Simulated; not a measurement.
# Match the bands to the compounds

WS₂ and WSe₂ in single layers of one structure, both computed with PBEsol. They differ in one element alone, S and Se, which stand in one column of the periodic table. Each panel has its zero at its own valence-band top.

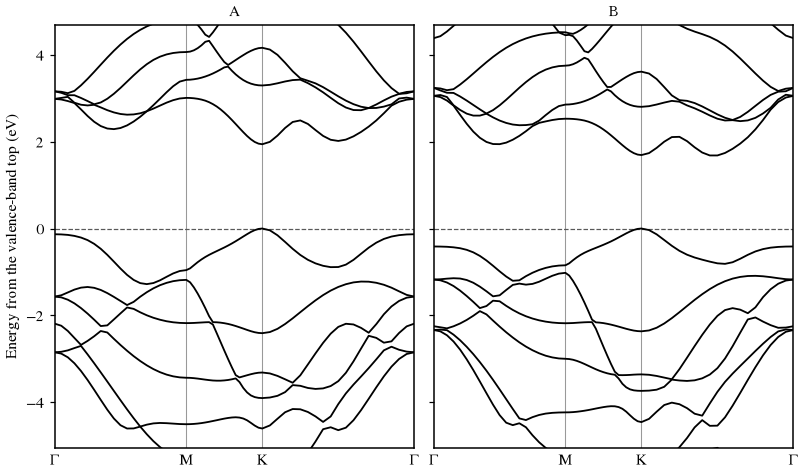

**Which panel shows which compound? The gap falls down the column in these runs.**

A is WS₂ and B is WSe₂.

```
compound  a (Å)  gap on the path (eV)           kind  valence top                               conduction bottom
     WS₂   3.15                  1.94         direct            K                                               K
    WSe₂   3.27                  1.68  nearly direct            K  between K and Γ (about 45 % of the way from K)
```

WS₂ is direct and WSe₂ is nearly direct. Spin–orbit coupling is left out, which matters most for the heaviest of them.

What the underlying runs cost (SCF, optical response and bands, PBEsol, 3 atoms, dense mesh 21×21×1), on shared hosts:

| formula | k-mesh | cutoff | hardware | wall time |
| --- | --- | --- | --- | --- |
| WS2 | 10×10×1 | 1006.8 eV | 4 threads of AMD EPYC 7B13 (Zen 3) | 65 s |
| WSe2 | 9×9×1 | 1170.1 eV | 4 threads of AMD EPYC 7R43 (Zen 3) | 2.4 min |
